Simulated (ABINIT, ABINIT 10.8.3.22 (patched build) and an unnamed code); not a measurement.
## LiHF2 (C2/m): one GW calculation in two programs

Wanted: a cross-check of GW on LiHF2 (C2/m) between programs and kinds of potentials.

Method: PBEsol and many-body steps on it, plane waves, in ABINIT 10.8.3.22 (patched build) and the unnamed code.

## (1) The starting structure

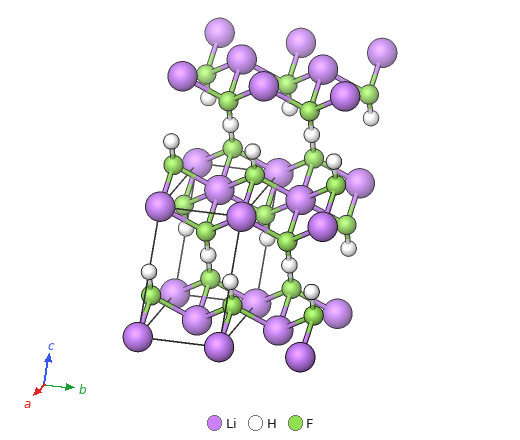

Start, viewed slightly off an axis; lithium purple, hydrogen white, fluorine green. 1×2×2 cells are drawn. This picture shows the conventional cell, with its axes. Some periodic images of atoms are drawn too.

The cell and positions are those that the Materials Project relaxed with its own functionals (PBE, PBE+U or r2SCAN), kept fixed.

## (2) Empty states on the mesh, 4×4×2 mesh, 68 bands

This step: ABINIT 10.8.3.22 (patched build); DFT, PBEsol, plane waves, norm-conserving pseudopotentials.

The sums over transitions need many empty states on a uniform mesh; this step solves for them.

run.abi reads:

```
acell 3*1.0 Angstrom
rprim 
  2.547496000000 -1.534899000000 0.000000000000
  2.547496000000 1.534899000000 0.000000000000
  -2.526944000000 -0.000000000000 4.201520000000
ntypat 3
znucl 3 1 9
natom 4
typat 1 2 3 3
xred 
  0.000000000000 0.000000000000 0.000000000000
  0.000000000000 0.000000000000 0.500000000000
  0.209803000000 0.209803000000 0.750702000000
  0.790197000000 0.790197000000 0.249298000000
pp_dirpath "pseudos"
pseudos "Li.upf, H.upf, F.upf"
ecut 36
ngkpt 4 4 2
nshiftk 1
shiftk 0 0 0
kptopt 1
chksymbreak 0
iscf -2
irdden 1
istwfk *1
nband 68
nbdbuf 6
tolwfr 1e-09
nstep 60
prtvol 0
indata_prefix "in"
outdata_prefix "out"
tmpdata_prefix "tmp"
```

Launch:

```bash
$ abinit run.abi > log
```

Numbers of over 12 decimals in the logs are rounded to 6 here.

Output:

```text
.Version 10.8.3.22 of ABINIT. v10.8.2 released Aug 2026.

 Symmetries : space group C2/m (# 12); Bravais mC (1-face-center monocl.)
[... echo of the input left out ...]
== DATASET  1 ==================================================================
-   mpi_nproc: 1, omp_nthreads: -1 (-1 if OMP is not activated)

--- !DatasetInfo
iteration_state: {dtset: 1, }
dimensions: {natom: 4, nkpt: 14, mband: 68, nsppol: 1, nspinor: 1, nspden: 1, mpw: 2327, }
cutoff_energies: {ecut:  36.0, pawecutdg:  -1.0, }
[...]
2.39177    2.39417    2.44829    2.45026    2.46333    2.47582    2.53629    2.54467
   2.60056    2.61312    2.70074    2.75761    2.81141    2.84884    2.85526    2.90238
   2.92483    2.96166    2.97065    2.97343
 prteigrs : prtvol=0 or 1, do not print more k-points.

== END DATASET(S) ==============================================================
================================================================================

 -outvars: echo values of variables after computation  --------
            nband          68
             nkpt          14
          spgroup          12
 [... the other variables as echoed above ...]

 Calculation completed.
```

Wall time 31 s (1 MPI rank of Arm Neoverse V2, shared host); peak memory 0.09 GiB.

Numbers from this step:

* gap: 8.408 eV
* k of the valence top: 0, 0, 0.5
* k of the conduction bottom: 0, 0, 0
* least direct gap: 8.531 eV
* k points computed: 14
* lowest point of the top converged band, above the valence top: 75.8272 eV

On this mesh the gap is 8.408 eV.

The density comes from a self-consistent run that is not shown.

## (3) Screening, 4×4×2 mesh, 30 bands, screening to 114.3 eV

The RPA dielectric matrix is built and inverted for each q.

This step: RPA screening on PBEsol, plane waves, norm-conserving pseudopotentials.

run.abi: that of step 2 with these lines changed.

```diff
@@ -22,10 +22,11 @@
 chksymbreak 0
-iscf -2
-irdden 1
 istwfk *1
-nband 68
-nbdbuf 6
-tolwfr 1e-09
-nstep 60
-prtvol 0
+occopt 1
+irdwfk 1
+optdriver 3
+nband 30
+ecuteps 4.2
+inclvkb 2
+awtr 1
+symchi 1
 indata_prefix "in"
```

Launch:

```bash
$ abinit run.abi > log
```

Output:

```text
.Version 10.8.3.22 of ABINIT. v10.8.2 released Aug 2026.

 Symmetries : space group C2/m (# 12); Bravais mC (1-face-center monocl.)
[... echo of the input left out ...]
== DATASET  1 ==================================================================
-   mpi_nproc: 1, omp_nthreads: -1 (-1 if OMP is not activated)

--- !DatasetInfo
iteration_state: {dtset: 1, }
dimensions: {natom: 4, nkpt: 14, mband: 30, nsppol: 1, nspinor: 1, nspden: 1, mpw: 2327, }
cutoff_energies: {ecut:  36.0, pawecutdg:  -1.0, }
electrons: {nelect:   1.80000000E+01, charge:   0.00000000E+00, occopt:   1.00000000E+00, tsmear:   1.00000000E-02, }

 SCREENING: Calculation of the susceptibility and dielectric matrices

 Based on a program developped by R.W. Godby, V. Olevano, G. Onida, and L. Reining.
 Incorporated in ABINIT by V. Olevano, G.-M. Rignanese, and M. Torrent.
.Using double precision arithmetic ; gwpc =  8

[... cell and pseudopotentials left out ...]
--------------------------------------------------------------------------------

 ==== K-mesh for the wavefunctions ====
 Number of points in the irreducible wedge :    14
[... list of points left out ...]
 Together with  4 symmetry operations and time-reversal symmetry
 yields    32 points in the full Brillouin Zone.

 ==== Q-mesh for the screening function ====
 Number of points in the irreducible wedge :    14
[... list of points left out ...]
 Together with  4 symmetry operations and time-reversal symmetry
 yields    32 points in the full Brillouin Zone.

 setmesh: FFT mesh size selected  =    20x   20x   30
          total number of points  =        12000

 vcoul_init : cutoff-mode = AUXILIARY_FUNCTION
 q-points for optical limit:   1
     1)      0.000010    0.000020    0.000030

- screening: taking advantage of time-reversal symmetry
- Maximum band index for partially occupied states nbvw = 9
- Remaining bands to be divided among processors   nbcw = 21
- Number of bands treated by each node ~21

 Number of electrons calculated from density =   18.0000; Expected =   18.0000
 average of density, n =  0.081179
 r_s =    1.4327
 omega_plasma =   27.4839 [eV]

 calculating chi0 at frequencies [eV] :
  1    0.000000E+00    0.000000E+00
  2    0.000000E+00    2.748392E+01

--------------------------------------------------------------------------------
  q-point number  1        q = ( 0.000000, 0.000000, 0.000000) [r.l.u.]
--------------------------------------------------------------------------------
[... chi0 elements left out ...]
 For q-point:  0.000010 0.000020 0.000030
  dielectric constant =   2.0530
  dielectric constant without local fields =   2.1438

  Average fulfillment of the sum rule on Im[epsilon] for q-point    1 :     30.15  [%]
[... wings left out ...]
  q-point number  2        q = ( 0.250000, 0.000000, 0.000000) [r.l.u.]
--------------------------------------------------------------------------------
[... chi0 elements left out ...]
  Average fulfillment of the sum rule on Im[epsilon] for q-point    2 :     43.68  [%]

 [... 12 further q-points ...]
```

The job ended after 11 s (1 MPI rank; peak memory 0.18 GiB).

This step gave:

```
ε∞ with local fields, on this mesh, along the program's q direction : 2.053
the same without local fields                                       : 2.144
plasma frequency                                                    : 27.48 eV
plane waves in the screening matrix                                 : 89
```

Local fields lower ε∞ by 4 %. On a Γ-centred mesh this coarse the value itself is usually too large, while a short band sum pulls it down.

## (4) ABINIT, norm-conserving, Godby-Needs plasmon pole

The self-energy is evaluated for the states that the input lists, and the levels follow from it, in one-shot runs by the linearised quasiparticle equation.

This step: G0W0 on PBEsol, plane waves, norm-conserving pseudopotentials.

run.abi: that of step 3 with these lines changed.

```diff
@@ -25,8 +25,17 @@
 irdwfk 1
-optdriver 3
+optdriver 4
 nband 30
+gwcalctyp 0
+ecutsigx 36
+symsigma 1
+nkptgw 2
+kptgw 
+  0.0000000000 0.0000000000 0.5000000000
+  0.0000000000 0.0000000000 0.0000000000
+bdgw 
+  8 11
+  8 11
 ecuteps 4.2
-inclvkb 2
-awtr 1
-symchi 1
+irdscr 1
+ppmodel 1
 indata_prefix "in"
```

Launch:

```bash
$ abinit run.abi > log
```

Output:

```text
.Version 10.8.3.22 of ABINIT. v10.8.2 released Aug 2026.

 Symmetries : space group C2/m (# 12); Bravais mC (1-face-center monocl.)
[... echo of the input left out ...]
== DATASET  1 ==================================================================
-   mpi_nproc: 1, omp_nthreads: -1 (-1 if OMP is not activated)

--- !DatasetInfo
iteration_state: {dtset: 1, }
dimensions: {natom: 4, nkpt: 14, mband: 30, nsppol: 1, nspinor: 1, nspden: 1, mpw: 2327, }
cutoff_energies: {ecut:  36.0, pawecutdg:  -1.0, }
electrons: {nelect:   1.80000000E+01, charge:   0.00000000E+00, occopt:   1.00000000E+00, tsmear:   1.00000000E-02, }

 SIGMA: Calculation of the GW corrections

 Based on a program developped by R.W. Godby, V. Olevano, G. Onida, and L. Reining.
 Incorporated in ABINIT by V. Olevano, G.-M. Rignanese, and M. Torrent.
.Using double precision arithmetic ; gwpc =  8

[... cell and pseudopotentials left out ...]
--------------------------------------------------------------------------------

 ==== K-mesh for the wavefunctions ====
 Number of points in the irreducible wedge :    14
[... list of points left out ...]
 Together with  4 symmetry operations and time-reversal symmetry
 yields    32 points in the full Brillouin Zone.

 ==== Q-mesh for screening function ====
 Number of points in the irreducible wedge :    14
[... list of points left out ...]
 Together with  4 symmetry operations and time-reversal symmetry
 yields    32 points in the full Brillouin Zone.

 vcoul_init : cutoff-mode = AUXILIARY_FUNCTION
 q-points for optical limit:   1
     1)      0.000010    0.000020    0.000030
 setmesh: FFT mesh size selected  =    27x   27x   45
          total number of points  =        32805

 Number of electrons calculated from density =   18.0000; Expected =   18.0000
 average of density, n =  0.081179
 r_s =    1.4327
 omega_plasma =   27.4839 [eV]

 === KS Band Gaps ===
  >>>> For spin  1
   Minimum direct gap =   8.5313 [eV], located at k-point      :   0.0000  0.0000  0.0000
   Fundamental gap    =   8.4081 [eV], Top of valence bands at :   0.0000  0.0000  0.5000
                                       Bottom of conduction at :   0.0000  0.0000  0.0000
 SIGMA fundamental parameters:
 PLASMON POLE MODEL  1
 number of plane-waves for SigmaX                 2327
 number of plane-waves for SigmaC and W             89
 number of plane-waves for wavefunctions          2327
 number of bands                                    30
 number of independent spin polarizations            1
 number of spinorial components                      1
 number of k-points in IBZ                          14
 number of q-points in IBZ                          14
 number of symmetry operations                       4
 number of k-points in BZ                           32
 number of q-points in BZ                           32
 number of frequencies for dSigma/dE                 9
 frequency step for dSigma/dE [eV]                0.25
 number of omega for Sigma on real axis              0
 max omega for Sigma on real axis  [eV]           0.00
 zcut for avoiding poles [eV]                     0.10

 EPSILON^-1 parameters (SCR file):
 dimension of the eps^-1 matrix on file             89
 dimension of the eps^-1 matrix used                89
 number of plane-waves for wavefunctions          2327
 number of bands                                    30
 number of q-points in IBZ                          14
 number of frequencies                               2
 number of real frequencies                          1
 number of imag frequencies                          1

 matrix elements of self-energy operator (all in [eV])

 Perturbative Calculation

--- !SelfEnergy_ee
iteration_state: {dtset: 1, }
kpoint     : [   0.000,    0.000,    0.500, ]
spin       : 1
KS_gap     :    9.591
QP_gap     :   14.097
Delta_QP_KS:    4.506
data: !SigmaeeData |
     Band     E0 <VxcDFT>   SigX SigC(E0)      Z dSigC/dE  Sig(E)    E-E0       E
        8  -2.711 -22.449 -30.373   4.917   0.833  -0.201 -24.952  -2.503  -5.214
        9  -2.601 -22.716 -30.636   4.958   0.832  -0.202 -25.181  -2.465  -5.065
       10   6.990 -10.436  -5.691  -2.469   0.897  -0.114  -8.394   2.041   9.032
       11   9.683 -11.936  -6.668  -2.622   0.891  -0.122  -9.579   2.357  12.040

--- !SelfEnergy_ee
iteration_state: {dtset: 1, }
kpoint     : [   0.000,    0.000,    0.000, ]
spin       : 1
KS_gap     :    8.531
QP_gap     :   12.634
Delta_QP_KS:    4.103
data: !SigmaeeData |
     Band     E0 <VxcDFT>   SigX SigC(E0)      Z dSigC/dE  Sig(E)    E-E0       E
        8  -2.809 -22.503 -30.483   4.960   0.832  -0.202 -25.015  -2.511  -5.321
        9  -2.724 -23.300 -30.563   4.651   0.836  -0.196 -25.484  -2.184  -4.908
       10   5.807 -10.780  -6.129  -2.516   0.899  -0.113  -8.861   1.919   7.727
       11  10.146  -8.563  -3.435  -2.746   0.903  -0.107  -6.411   2.151  12.298

== END DATASET(S) ==============================================================
================================================================================

 -outvars: echo values of variables after computation  --------
           etotal      0.0000000000E+00
            nband          30
             nkpt          14
          spgroup          12
 [... the other variables as echoed above ...]

 Calculation completed.
```

Elapsed: 3.2 s, on 1 MPI rank; peak memory 0.18 GiB.

Numbers from this step:

```
G0W0 gap on the points computed              : 12.64 eV
starting gap on the mesh                     : 8.408 eV
k of the valence top                         : 0, 0, 0
k of the conduction bottom                   : 0, 0, 0
Z at the valence top                         : 0.836
Z at the conduction bottom                   : 0.899
least direct G0W0 gap on the computed points : 12.64 eV
```

The gap on the mesh goes from 8.41 eV to 12.64 eV, a correction of +4.23 eV.

## (5) Screening, 4×4×2 mesh, 30 bands, screening to 114.3 eV

This step: RPA screening on PBEsol, plane waves, norm-conserving pseudopotentials.

run.abi: that of step 4 with these lines changed.

```diff
@@ -25,17 +25,14 @@
 irdwfk 1
-optdriver 4
+optdriver 3
 nband 30
-gwcalctyp 0
-ecutsigx 36
-symsigma 1
-nkptgw 2
-kptgw 
-  0.0000000000 0.0000000000 0.5000000000
-  0.0000000000 0.0000000000 0.0000000000
-bdgw 
-  8 11
-  8 11
 ecuteps 4.2
-irdscr 1
-ppmodel 1
+inclvkb 2
+awtr 1
+symchi 1
+gwcalctyp 2
+nfreqre 16
+freqremax 40 eV
+nfreqim 8
+spmeth 1
+nomegasf 120
 indata_prefix "in"
```

Launch:

```bash
$ abinit run.abi > log
```

Output:

```text
.Version 10.8.3.22 of ABINIT. v10.8.2 released Aug 2026.

 Symmetries : space group C2/m (# 12); Bravais mC (1-face-center monocl.)
[... echo of the input left out ...]
== DATASET  1 ==================================================================
-   mpi_nproc: 1, omp_nthreads: -1 (-1 if OMP is not activated)

--- !DatasetInfo
iteration_state: {dtset: 1, }
dimensions: {natom: 4, nkpt: 14, mband: 30, nsppol: 1, nspinor: 1, nspden: 1, mpw: 2327, }
cutoff_energies: {ecut:  36.0, pawecutdg:  -1.0, }
electrons: {nelect:   1.80000000E+01, charge:   0.00000000E+00, occopt:   1.00000000E+00, tsmear:   1.00000000E-02, }

 SCREENING: Calculation of the susceptibility and dielectric matrices

 Based on a program developped by R.W. Godby, V. Olevano, G. Onida, and L. Reining.
 Incorporated in ABINIT by V. Olevano, G.-M. Rignanese, and M. Torrent.
.Using double precision arithmetic ; gwpc =  8

[... cell and pseudopotentials left out ...]
--------------------------------------------------------------------------------

 ==== K-mesh for the wavefunctions ====
 Number of points in the irreducible wedge :    14
[... list of points left out ...]
 Together with  4 symmetry operations and time-reversal symmetry
 yields    32 points in the full Brillouin Zone.

 ==== Q-mesh for the screening function ====
 Number of points in the irreducible wedge :    14
[... list of points left out ...]
 Together with  4 symmetry operations and time-reversal symmetry
 yields    32 points in the full Brillouin Zone.

 setmesh: FFT mesh size selected  =    20x   20x   30
          total number of points  =        12000

 vcoul_init : cutoff-mode = AUXILIARY_FUNCTION
 q-points for optical limit:   1
     1)      0.000010    0.000020    0.000030

- screening: taking advantage of time-reversal symmetry
- Maximum band index for partially occupied states nbvw = 9
- Remaining bands to be divided among processors   nbcw = 21
- Number of bands treated by each node ~21

 Number of electrons calculated from density =   18.0000; Expected =   18.0000
 average of density, n =  0.081179
 r_s =    1.4327
 omega_plasma =   27.4839 [eV]

 calculating chi0 at frequencies [eV] :
  1    0.000000E+00    0.000000E+00
  2    2.666667E+00    0.000000E+00
  3    5.333333E+00    0.000000E+00
[...]
23    0.000000E+00    6.999676E+01
 24    0.000000E+00    9.855620E+01

--------------------------------------------------------------------------------
  q-point number  1        q = ( 0.000000, 0.000000, 0.000000) [r.l.u.]
--------------------------------------------------------------------------------
[... chi0 elements left out ...]
  [... further frequencies ...]

 No. of calculated frequencies >  15, stop printing
 For q-point:  0.000010 0.000020 0.000030
  dielectric constant =   2.0536
  dielectric constant without local fields =   2.1445

  Average fulfillment of the sum rule on Im[epsilon] for q-point    1 :     30.15  [%]
[... wings left out ...]
  q-point number  2        q = ( 0.250000, 0.000000, 0.000000) [r.l.u.]
--------------------------------------------------------------------------------
[... chi0 elements left out ...]
  [... further frequencies ...]

 No. of calculated frequencies >  15, stop printing
  Average fulfillment of the sum rule on Im[epsilon] for q-point    2 :     43.68  [%]

 [... 12 further q-points ...]
```

Run time: 12 s. Hardware: 1 MPI rank; peak memory 0.18 GiB.

Numbers from this step:

```
ε∞ with local fields, on this mesh, along the program's q direction : 2.054
the same without local fields                                       : 2.144
plasma frequency                                                    : 27.48 eV
plane waves in the screening matrix                                 : 89
```

(Part 1 of 2 ends here.)

[Paths, hosts, dates, memory and timing lines, banners, echoed tables and standing remarks are left out of the program output.]

[Logs are printed without paths, hosts, clocks, repeated set-up lines and the standing remarks that a program may print on its own settings, such as how far it seeks lower states.]

[Runs of the session that timed out or met a known fault of the program may be left out.]

[Hosts, paths, dates, database ids (printed as entryN), source tags and the programs' standing remarks are cut or masked in the printed files.]

[G0W0 gaps are taken among the corrected bands and points alone; a level outside them can change the order at an edge.]

[Where the unnamed code stands beside ABINIT at settings called matched, ABINIT's density can come from a denser mesh and the files from another edition; pairs whose starting gaps differed by over 0.03 eV were left out, so agreement reads better than it is.]
